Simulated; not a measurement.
## The substitutional impurity Tl_Li in LiF (Fm-3m) at charge −1

One charge state (−1) of a substitutional impurity in LiF (Fm-3m), run in a cell of 54 host atoms with 1 Li taken out and 1 Tl put in.

Program: an electronic-structure code. Level of theory: plane-wave PAW DFT, PBEsol; relaxation and single points of a defect supercell at fixed charge in a uniform background. Results are calculated unless marked as measured.

### 1. The structure

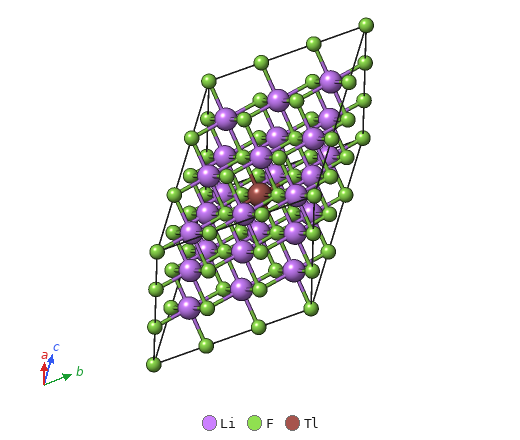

The cell as given, from a free direction (lithium purple, fluorine green, thallium brown). Bonds to atoms that aren't drawn are left out. Some periodic images of atoms are drawn too.

The cell holds 54 atoms: 26 Li, 27 F and 1 Tl. Cell: a = 8.499 Å, b = 8.499 Å, c = 8.499 Å, α = 60.0°, β = 60.0°, γ = 60.0°. It derives from LiF (space group Fm-3m). Nearest the centre at fractional (0.667, 0.667, 0.333): Tl51 at 0.00 Å, F32 at 2.00 Å, F34 at 2.00 Å, F28 at 2.00 Å, F44 at 2.00 Å, F46 at 2.00 Å, F50 at 2.00 Å, Li35 at 2.83 Å. The cell carries charge −1.

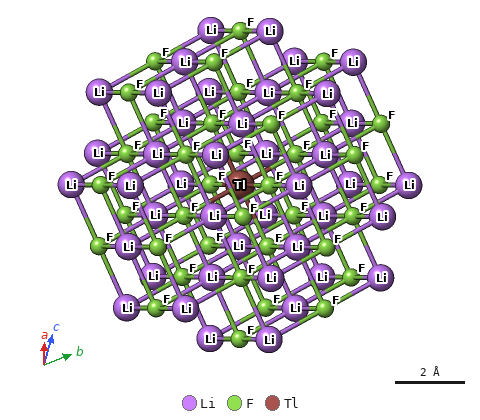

The atoms within 5 Å of the centre.

Screening for the image-charge correction: ε∞ = 2.09, ε0 = 9.46, from a response run on this crystal (DFPT, PBEsol) at that run's own cell.

The cell's shortest repeat is 8.5 Å.

The total moment is held at 1 μB.

### 2. Relaxing the atoms, PBEsol

Random displacements of about 0.05 Å break the site symmetry at the start, so that the relaxation can reach a distorted minimum if there is one. Forces are taken at one point at (¼, ¼, ¼). The cell holds 1 electron more than the neutral one, with a uniform background that keeps it neutral on the whole. The electron count is odd, so at least one spin is unpaired; this run locks the moment at 1 μB.

qm1_M1.relax/input.yaml

```yaml
crystal:
  lattice:
    - [0.0, 6.00988155, 6.00988155]
    - [6.00988155, 0.0, 6.00988155]
    - [6.00988155, 6.00988155, 0.0]
  atoms:
    - { symbol: Li, position: [0.0, 0.0, 0.0] }
    - { symbol: F, position: [0.16666667, 0.16666667, 0.16666667] }
    - { symbol: Li, position: [0.0, 0.0, 0.33333333] }
    - { symbol: F, position: [0.16666667, 0.16666667, 0.5] }
    - { symbol: Li, position: [0.0, 0.0, 0.66666667] }
    - { symbol: F, position: [0.16666667, 0.16666667, 0.83333333] }
    - { symbol: Li, position: [0.0, 0.33333333, 0.0] }
    - { symbol: F, position: [0.16666667, 0.5, 0.16666667] }
    - { symbol: Li, position: [0.0, 0.33333333, 0.33333333] }
    - { symbol: F, position: [0.16666667, 0.5, 0.5] }
    - { symbol: Li, position: [0.0, 0.33333333, 0.66666667] }
    - { symbol: F, position: [0.16666667, 0.5, 0.83333333] }
    - { symbol: Li, position: [0.0, 0.66666667, 0.0] }
    - { symbol: F, position: [0.16666667, 0.83333333, 0.16666667] }
    - { symbol: Li, position: [0.0, 0.66666667, 0.33333333] }
    - { symbol: F, position: [0.16666667, 0.83333333, 0.5] }
    - { symbol: Li, position: [0.0, 0.66666667, 0.66666667] }
    - { symbol: F, position: [0.16666667, 0.83333333, 0.83333333] }
    - { symbol: Li, position: [0.33333333, 0.0, 0.0] }
    - { symbol: F, position: [0.5, 0.16666667, 0.16666667] }
    - { symbol: Li, position: [0.33333333, 0.0, 0.33333333] }
    - { symbol: F, position: [0.5, 0.16666667, 0.5] }
    - { symbol: Li, position: [0.33333333, 0.0, 0.66666667] }
    - { symbol: F, position: [0.5, 0.16666667, 0.83333333] }
    - { symbol: Li, position: [0.33333333, 0.33333333, 0.0] }
    - { symbol: F, position: [0.5, 0.5, 0.16666667] }
    - { symbol: Li, position: [0.33333333, 0.33333333, 0.33333333] }
    - { symbol: F, position: [0.5, 0.5, 0.5] }
    - { symbol: Li, position: [0.33333333, 0.33333333, 0.66666667] }
    - { symbol: F, position: [0.5, 0.5, 0.83333333] }
    - { symbol: Li, position: [0.33333333, 0.66666667, 0.0] }
    - { symbol: F, position: [0.5, 0.83333333, 0.16666667] }
    - { symbol: Li, position: [0.33333333, 0.66666667, 0.33333333] }
    - { symbol: F, position: [0.5, 0.83333333, 0.5] }
    - { symbol: Li, position: [0.33333333, 0.66666667, 0.66666667] }
    - { symbol: F, position: [0.5, 0.83333333, 0.83333333] }
    - { symbol: Li, position: [0.66666667, 0.0, 0.0] }
    - { symbol: F, position: [0.83333333, 0.16666667, 0.16666667] }
    - { symbol: Li, position: [0.66666667, 0.0, 0.33333333] }
    - { symbol: F, position: [0.83333333, 0.16666667, 0.5] }
    - { symbol: Li, position: [0.66666667, 0.0, 0.66666667] }
    - { symbol: F, position: [0.83333333, 0.16666667, 0.83333333] }
    - { symbol: Li, position: [0.66666667, 0.33333333, 0.0] }
    - { symbol: F, position: [0.83333333, 0.5, 0.16666667] }
    - { symbol: Li, position: [0.66666667, 0.33333333, 0.33333333] }
    - { symbol: F, position: [0.83333333, 0.5, 0.5] }
    - { symbol: Li, position: [0.66666667, 0.33333333, 0.66666667] }
    - { symbol: F, position: [0.83333333, 0.5, 0.83333333] }
    - { symbol: Li, position: [0.66666667, 0.66666667, 0.0] }
    - { symbol: F, position: [0.83333333, 0.83333333, 0.16666667] }
    - { symbol: Tl, position: [0.66666667, 0.66666667, 0.33333333] }
    - { symbol: F, position: [0.83333333, 0.83333333, 0.5] }
    - { symbol: Li, position: [0.66666667, 0.66666667, 0.66666667] }
    - { symbol: F, position: [0.83333333, 0.83333333, 0.83333333] }
  host:
    repeats: [3, 3, 3]
    atoms:
      - { symbol: Li, position: [0.0, 0.0, 0.0] }
      - { symbol: F, position: [0.5, 0.5, 0.5] }
total_charge: -1
basis:
  ecutwfc: 420
  xc_grid: 2
hamiltonian:
  xc: pbesol
  pseudopotentials: { kind: paw, paw: { folder: soft_1 }, xc_functional: pbe }
kpoints:
  mp_grid: { grid: [1, 1, 1], shift: [0.25, 0.25, 0.25] }
magnetization:
  spin_polarized: true
  initial_magnetization: 1
  spin_locking: { lock_magnetization: hard }
scf:
  occupations: { method: fixed }
  max_iter: 60
output:
  forces: true
  charged_corrections:
    epsilon: 2.09
    static_epsilon: 9.46
    defect_position: [0.666667, 0.666667, 0.333333]
relax:
  f_tol: 0.02
  max_steps: 80
  random_displacement: { amplitude: 0.05, seed: 4254 }
checkpoint:
  write: "../qm1_M1.relax.run"
  compress: false
  write_wavefunctions: true
  write_every: 100000
```

Run with:

```console
$ dft run input.yaml --threads 4 --pin off --max-ram 7536MiB --backend cpu --events-out ev --progress --plain --runs-dir out
```

Numbers of over 12 decimals in the logs are rounded to 6 here.

What it wrote:

```text
[... repeated set-up lines and file paths are left out, and long positions are rounded to six places ...]
Engine: dft, aarch64-unknown-linux-gnu
Pseudopotentials: kind: paw
Pseudopotential: Li, paw, valence charge 3, recommended cutoff 420 eV (normal), soft_1/Li.paw
Pseudopotential: F, paw, valence charge 7, recommended cutoff 420 eV (normal), soft_1/F.paw
Pseudopotential: Tl, paw, valence charge 13, recommended cutoff 420 eV (normal), soft_1/Tl.paw
Functional definition: PBEsol
  exchange = pbesol_x
  correlation = pbesol_c
Crystal: 54 atoms, lattice volume = 434.138 Å³
Basis set: ecut = 420 eV, 8441 PW (Γ), exchange–correlation on 120×120×120 points (8 copies of the dense FFT grid, shifted against one another)
Bands: 195, of which v1, the nominal top of the filled ones, is band 141 counted from 1 (140 counted from 0)
Symmetry: 1 space group operations
k-points: 1
Non-local potential: Li, projectors of the file, l = 0: 3, l = 1: 2, l = 2: 1
Non-local potential: F, projectors of the file, l = 0: 2, l = 1: 2, l = 2: 1
Non-local potential: Tl, projectors of the file, l = 0: 2, l = 1: 2, l = 2: 2, l = 3: 1
PAW form: soft (Blöchl's): semilocal exchange-correlation on the pseudo side does not see the compensation charge
PAW frozen core: F, regenerated for the run's functional, and the local potential with it (the file was generated under x = pbe(κ = 0.804, μ = 0.219515), c = pbe(β = 0.066725))
PAW frozen core: Tl, regenerated for the run's functional, and the local potential with it (the file was generated under x = pbe(κ = 0.804, μ = 0.219515), c = pbe(β = 0.066725))
PAW one-centre angular grid: Li, 110 points (default); XC on 64 Gauss nodes
PAW one-centre angular grid: F, 110 points (default); XC on 64 Gauss nodes
PAW one-centre angular grid: Tl, 590 points (default); XC on 64 Gauss nodes
Initial density: superposition of atomic densities (chi_scale 0.1, normalization cell, long waves kept (reshape's long-wave potential 0.55 eV rms))
Starting moments: Σ|m| = 1 μB on 54 of 54 sites
Initial wavefunctions: pseudopotential atomic-orbital guess
Functional: x = pbesol(κ = 0.804, μ = 0.123457), c = pbesol(β = 0.046)
SCF iter   1: F=—  HF=-38252.342025 eV  |F-HF|=—  |Δ(HF+E_count)|=         —  Δρ=4.28e-2 (↑4.22e-2 ↓4.28e-2)  dr2=3.24e1  dr2_m=6.46e-2  M=1.000 μB ∫|m|=1.007 μB  β_m=0.30  ethr=3.10e-3  ⟨swp⟩=5.0  Hψ=1248  notcnv=0  defer=96
preconditioner: auto → Resta (q_TF=auto, 2.537 Å⁻¹)  ε∞=3.3  [insulator: Δε(μ)=0.268 eV  Ē_g=15.588 eV  n_scr=112 (ndim 8)  ℏωp=23.6 eV  f_vac=0.000  ε∞_Penn≈3.3]
spin=Collinear: Resta preconditioning applied to the charge; magnetization (m = ρ↑ − ρ↓) channel mixes plain (no charge-response kernel on spin).
SCF iter   2: F=—  HF=-38246.682200 eV  |F-HF|=—  |Δ(HF+E_count)|=    5.66e0  Δρ=2.45e-2 (↑2.29e-2 ↓2.45e-2)  dr2=1.07e1  dr2_m=1.75e-2  M=1.000 μB ∫|m|=1.007 μB  β_m=0.47  ethr=3.10e-3  ⟨swp⟩=3.0  Hψ=594  notcnv=0  defer=100
SCF iter   3: F=—  HF=-38245.407979 eV  |F-HF|=—  |Δ(HF+E_count)|=    1.27e0  Δρ=8.52e-3 (↑7.73e-3 ↓8.52e-3)  dr2=8.09e-1  dr2_m=6.10e-3  M=1.000 μB ∫|m|=1.021 μB  β_m=0.58  ethr=3.10e-3  ⟨swp⟩=2.0  Hψ=594  notcnv=0  defer=98
SCF iter   4: F=—  HF=-38245.424491 eV  |F-HF|=—  |Δ(HF+E_count)|=   1.65e-2  Δρ=2.42e-3 (↑2.27e-3 ↓2.42e-3)  dr2=7.29e-2  dr2_m=9.48e-4  M=1.000 μB ∫|m|=1.029 μB  β_m=0.69  ethr=2.88e-4  ⟨swp⟩=2.5  Hψ=528  notcnv=0  defer=105
SCF iter   5: F=—  HF=-38245.434333 eV  |F-HF|=—  |Δ(HF+E_count)|=   9.84e-3  Δρ=5.92e-4 (↑5.52e-4 ↓5.92e-4)  dr2=3.67e-3  dr2_m=7.91e-5  M=1.000 μB ∫|m|=1.034 μB  β_m=0.78  ethr=2.59e-5  ⟨swp⟩=2.0  Hψ=470  notcnv=0  defer=105
SCF iter   6: F=—  HF=-38245.436829 eV  |F-HF|=—  |Δ(HF+E_count)|=   2.50e-3  Δρ=3.98e-4 (↑3.98e-4 ↓3.44e-4)  dr2=1.27e-3  dr2_m=1.07e-5  M=1.000 μB ∫|m|=1.035 μB  β_m=0.70  ethr=1.31e-6  ⟨swp⟩=2.0  Hψ=576  notcnv=0  defer=105
SCF iter   7: F=—  HF=-38245.436712 eV  |F-HF|=—  |Δ(HF+E_count)|=   1.17e-4  Δρ=4.52e-5 (↑4.17e-5 ↓4.52e-5)  dr2=2.11e-5  dr2_m=1.13e-6  M=1.000 μB ∫|m|=1.035 μB  β_m=0.83  ethr=4.51e-7  ⟨swp⟩=2.0  Hψ=525  notcnv=0  defer=105
SCF iter   8: F=—  HF=-38245.436728 eV  |F-HF|=—  |Δ(HF+E_count)|=   1.57e-5  Δρ=1.66e-5 (↑1.65e-5 ↓1.66e-5)  dr2=3.00e-6  dr2_m=7.12e-8  M=1.000 μB ∫|m|=1.035 μB  β_m=0.82  ethr=3.56e-9  ⟨swp⟩=4.0  Hψ=911  notcnv=0
SCF iter   9: F=-38245.436727 eV  HF=-38245.436728 eV  |F-HF|=6.82e-7  |Δ(HF+E_count)|=   2.78e-7  Δρ=9.21e-6 (↑9.08e-6 ↓9.21e-6)  dr2=8.84e-7  dr2_m=1.36e-8  M=1.000 μB ∫|m|=1.035 μB  ethr=1.07e-9  ⟨swp⟩=3.0  Hψ=854  notcnv=0
SCF 1 converged in 9 iterations: F = -38245.436727 eV  dr2 = 8.84e-7
  greatest PAW one-centre occupation: 1.000 electrons in one spin orbital (limit 2), on the Li atom at site 28 (counted from 0), in its partial waves of l = 0
relax step   1: F+E_penalty+E_count = -38245.43672711 eV  Δ(F+E_penalty+E_count) = +0.000e0 eV  max|allowed force component| = 8.961e0 eV/Å  Δτ_max = 0.0000 Å  (9 SCF iters, dr2 threshold 1.00e-5 eV, accepted)
[... the SCF cycles and remarks between the steps are left out from here to the last step ...]
relax step   2: F+E_penalty+E_count = -38251.87863387 eV  Δ(F+E_penalty+E_count) = -6.442e0 eV  max|allowed force component| = 4.047e0 eV/Å  Δτ_max = 0.1980 Å  (7 SCF iters, dr2 threshold 1.00e-4 eV, accepted)
relax step   3: F+E_penalty+E_count = -38254.67900337 eV  Δ(F+E_penalty+E_count) = -2.800e0 eV  max|allowed force component| = 1.051e0 eV/Å  Δτ_max = 0.1968 Å  (6 SCF iters, dr2 threshold 1.00e-4 eV, accepted)
relax step   4: F+E_penalty+E_count = -38254.90765468 eV  Δ(F+E_penalty+E_count) = -2.287e-1 eV  max|allowed force component| = 1.049e0 eV/Å  Δτ_max = 0.2000 Å  (6 SCF iters, dr2 threshold 7.47e-5 eV, accepted)
relax step   5: F+E_penalty+E_count = -38255.14214104 eV  Δ(F+E_penalty+E_count) = -2.345e-1 eV  max|allowed force component| = 9.912e-2 eV/Å  Δτ_max = 0.0762 Å  (5 SCF iters, dr2 threshold 7.43e-5 eV, accepted)
relax step   6: F+E_penalty+E_count = -38255.15835410 eV  Δ(F+E_penalty+E_count) = -1.621e-2 eV  max|allowed force component| = 7.250e-2 eV/Å  Δτ_max = 0.0156 Å  (6 SCF iters, dr2 threshold 6.14e-7 eV, accepted)
SCF iter   1: F=—  HF=-38255.170203 eV  |F-HF|=—  |Δ(HF+E_count)|=         —  Δρ=1.53e-3 (↑1.51e-3 ↓1.53e-3)  dr2=1.48e-2  dr2_m=2.84e-4  M=1.000 μB ∫|m|=1.031 μB  β_m=0.30  ethr=6.14e-5  ⟨swp⟩=5.0  Hψ=822  notcnv=0  defer=104
SCF iter   2: F=—  HF=-38255.171706 eV  |F-HF|=—  |Δ(HF+E_count)|=   1.50e-3  Δρ=1.09e-3 (↑1.06e-3 ↓1.09e-3)  dr2=7.44e-3  dr2_m=1.43e-4  M=1.000 μB ∫|m|=1.031 μB  β_m=0.65  ethr=5.28e-6  ⟨swp⟩=2.0  Hψ=410  notcnv=0  defer=104
SCF iter   3: F=—  HF=-38255.173760 eV  |F-HF|=—  |Δ(HF+E_count)|=   2.05e-3  Δρ=1.51e-4 (↑1.44e-4 ↓1.51e-4)  dr2=2.94e-4  dr2_m=8.53e-7  M=1.000 μB ∫|m|=1.031 μB  β_m=0.66  ethr=2.65e-6  ⟨swp⟩=2.0  Hψ=471  notcnv=0  defer=105
SCF iter   4: F=—  HF=-38255.173736 eV  |F-HF|=—  |Δ(HF+E_count)|=   2.39e-5  Δρ=5.98e-5 (↑5.98e-5 ↓5.67e-5)  dr2=3.50e-5  dr2_m=3.71e-7  M=1.000 μB ∫|m|=1.031 μB  β_m=0.67  ethr=1.05e-7  ⟨swp⟩=2.0  Hψ=479  notcnv=0  defer=98
SCF iter   5: F=—  HF=-38255.174317 eV  |F-HF|=—  |Δ(HF+E_count)|=   5.80e-4  Δρ=1.83e-5 (↑1.77e-5 ↓1.83e-5)  dr2=2.86e-6  dr2_m=9.22e-8  M=1.000 μB ∫|m|=1.031 μB  β_m=0.84  ethr=1.24e-8  ⟨swp⟩=2.0  Hψ=479  notcnv=0  defer=98
SCF iter   6: F=—  HF=-38255.174319 eV  |F-HF|=—  |Δ(HF+E_count)|=   2.72e-6  Δρ=7.65e-6 (↑7.65e-6 ↓7.62e-6)  dr2=6.12e-7  dr2_m=2.81e-9  M=1.000 μB ∫|m|=1.031 μB  β_m=0.73  ethr=1.02e-9  ⟨swp⟩=2.0  Hψ=565  notcnv=0  defer=98
iter 7 did not close the SCF: its close was put off for a magnetic moment that had not settled (scf_convergence_deferred on its scf_iter line)
SCF iter   7: F=-38255.174319 eV  HF=-38255.174319 eV  |F-HF|=6.40e-9  |Δ(HF+E_count)|=   8.34e-8  Δρ=1.96e-6 (↑1.96e-6 ↓1.94e-6)  dr2=4.31e-8  dr2_m=4.54e-10  M=1.000 μB ∫|m|=1.031 μB  β_m=0.77  ethr=3.56e-11  ⟨swp⟩=2.0  Hψ=1200  notcnv=0
SCF iter   8: F=-38255.174319 eV  HF=-38255.174319 eV  |F-HF|=5.46e-10  |Δ(HF+E_count)|=   6.17e-9  Δρ=4.73e-7 (↑4.73e-7 ↓4.67e-7)  dr2=3.03e-9  dr2_m=4.35e-11  M=1.000 μB ∫|m|=1.031 μB  ethr=1.53e-11  ⟨swp⟩=1.0  Hψ=919  notcnv=0
SCF 7 converged in 8 iterations: F = -38255.174319 eV  dr2 = 3.03e-9
relax step   7: F+E_penalty+E_count = -38255.17431929 eV  Δ(F+E_penalty+E_count) = -1.597e-2 eV  max|allowed force component| = 1.730e-2 eV/Å  Δτ_max = 0.0383 Å  (8 SCF iters, accepted)
NSCF: frozen V_eff on 1 k-points
the band table was solved once a step of the walk had ended and its energy, with any forces and stress, was formed, with the checks that follow a solve (1826 applications of the Hamiltonian). They found nothing against the state; [...]
SCF converged after 8 iterations
Stability checked in part: among states of this total moment the steps that led to this state did not find it unstable. No probe was made; neither looks for a lower state of another moment (fixed_total_moment; see scf.lower_state_search)
Magnetization: 1.0000 μB (141.0000 up, 140.0000 down)
Absolute magnetization: 1.0427 μB (∫|ρ↑−ρ↓|, with the PAW one-centre terms)
Spin contamination: 0.0020 ħ² per cell (⟨S²⟩ above its minimum at these occupations)
Per-site moments (μB) at R_I (Å): [(0.000390216, 0.706891), (0.00024853, 0.806949), (0.000440275, 0.814332), [... 51 left out ...]
Free energy (F): -38255.174319 eV
Harris-Foulkes:  -38255.174319 eV  (|F-HF|=5.46e-10)
Internal energy: -38255.174319 eV  (E = F + TS)
E sigma→0 (E₀):  -38255.174319 eV
Fermi energy:    9.291243 (↑ 9.291243, ↓ 5.159103) eV
--- Per-component energies (eV) ---
  E_band       = -2899.413630
  E_kinetic    = 6111.572330
  E_local      = -17879.970419  (includes V_loc(G=0)·N_el)
  E_nonlocal   = 2184.760397
  E_hartree    = 6226.350073
  E_xc         = -2510.076372
  E_vxc        = -3128.171222  (∫ρ·V_xc dr)
  E_paw        = -15982.730724  (= ΣΔE_a)
  E_vpaw       = -2640.331826  (= ΣTr[D̂ρ^β])
  E_aug_tail   = 0.026262  (compensation charges beyond the density's cutoff)
  E_ewald      = -16406.290150
  E_core_change = 1.184285  (= ΣΔE_core)
  E_smearing   = -0.000000  (= −TS)
  E_closure    = -0.000000  (closes the sum)
  E_deformation_potential = -16.460212  (in the stress; not in F)
  Σ components = -38255.174319   (vs F -38255.174319, Δ=0.00e0)
--- Forces (eV/Å), atoms counted from 1 ---
  atom   1  Li     0.01258648     0.00223338     0.00567177
  atom   2  F      0.00315858     0.00277723     0.00620553
  [... 25 atoms left out ...]
  atom  28  F     -0.00843900     0.01135348    -0.00870144
  [... 3 atoms left out ...]
  atom  32  F     -0.01119081     0.00096939    -0.00228454
  [... 1 atom left out ...]
  atom  34  F     -0.00120766    -0.00079841     0.00850629
  atom  35  Li     0.00452760     0.00227136    -0.00654351
  [... 8 atoms left out ...]
  atom  44  F      0.00106848    -0.01077982     0.00645494
  [... 1 atom left out ...]
  atom  46  F     -0.01471122    -0.00760473     0.00701719
  atom  47  Li    -0.00333919     0.00015303    -0.01039986
  [... 2 atoms left out ...]
  atom  50  F      0.00241193     0.00768856     0.01416209
  atom  51  Tl     0.01124463     0.00609487    -0.00409866
  [... 1 atom left out ...]
  atom  53  Li     0.01544535     0.00101020     0.01254342
  [... 1 atom left out ...]
  max |Σ_I F_I| component: 2.18e-5 eV/Å
--- Charged-cell corrections in eV (Makov–Payne, q = -1.000 e, ε = 9.460) ---
  F (periodic)     = -38255.174319  (uncorrected; the corrections below are reported, never added to it)
  E_corr1          = +0.290309  (monopole, q²α_M/2εL)
  F Makov-Payne    = -38254.884010  (F + E_corr1; no measured alignment; for a localised charge, not one spread in a band: unchecked)
  no potential alignment in this run, which stands beside a crystal: run the host's input off dft write-host-input, and read the two finished runs by dft place-levels (neither reads a slab, a wire or a sheet, whose cell leaves a vacuum)
--- Band table (eV) ---
  k-point 0 ↑: bands = ["-38.6493", "-38.6474", "-38.5999", "-38.5836", [... 187 left out ...] "19.2751", "19.4075", "19.6125", "19.6140"]
  k-point 0 ↓: bands = ["-38.6487", "-38.6468", "-38.5768", "-38.5588", [... 187 left out ...] "19.3012", "19.4704", "19.7525", "19.7544"]
--- Relaxed structure (7 steps of the walk, 7 accepted, 0 SCFs on fresh bases) ---
  F+E_penalty+E_count = -38255.17431929 eV   max|allowed force component| = 1.730e-2 eV/Å
  atoms:
    - { symbol: Li, position: [0.009388, 0.006832, -0.008907] }
    - { symbol: F, position: [0.166312, 0.164112, 0.167223] }
    [... 25 atoms left out ...]
    - { symbol: F, position: [0.465510, 0.468621, 0.554935] }
    [... 3 atoms left out ...]
    - { symbol: F, position: [0.467423, 0.889109, 0.133084] }
    [... 1 atom left out ...]
    - { symbol: F, position: [0.444682, 0.865093, 0.532747] }
    - { symbol: Li, position: [0.325381, 0.666430, 0.674567] }
    [... 8 atoms left out ...]
    - { symbol: F, position: [0.890537, 0.463935, 0.134541] }
    [... 1 atom left out ...]
    - { symbol: F, position: [0.865555, 0.444558, 0.534971] }
    - { symbol: Li, position: [0.666831, 0.325239, 0.674120] }
    [... 2 atoms left out ...]
    - { symbol: F, position: [0.866645, 0.866233, 0.110168] }
    - { symbol: Tl, position: [0.668050, 0.665746, 0.331758] }
    [... 1 atom left out ...]
    - { symbol: Li, position: [0.669042, 0.664448, 0.666561] }
    [... 1 atom left out ...]
```

Wall time 58 s (4 threads of Arm Neoverse V1, shared host); peak memory 1.3 GiB; 3.7 min of CPU time.

[end of part 1 of 2]

[Logs are printed without paths, hosts, clocks, repeated set-up lines and the standing remarks that a program may print on its own settings, such as how far it seeks lower states.]

[Hosts, paths, dates, database ids (printed as entryN), source tags and the programs' standing remarks are cut or masked in the printed files.]

[A defect's name tells the site on which it was built; relaxed atoms can leave that site.]

[For some hosts the program warned that the k-mesh of the response run may be too coarse for force constants and the static dielectric constant; such warnings are not shown here.]
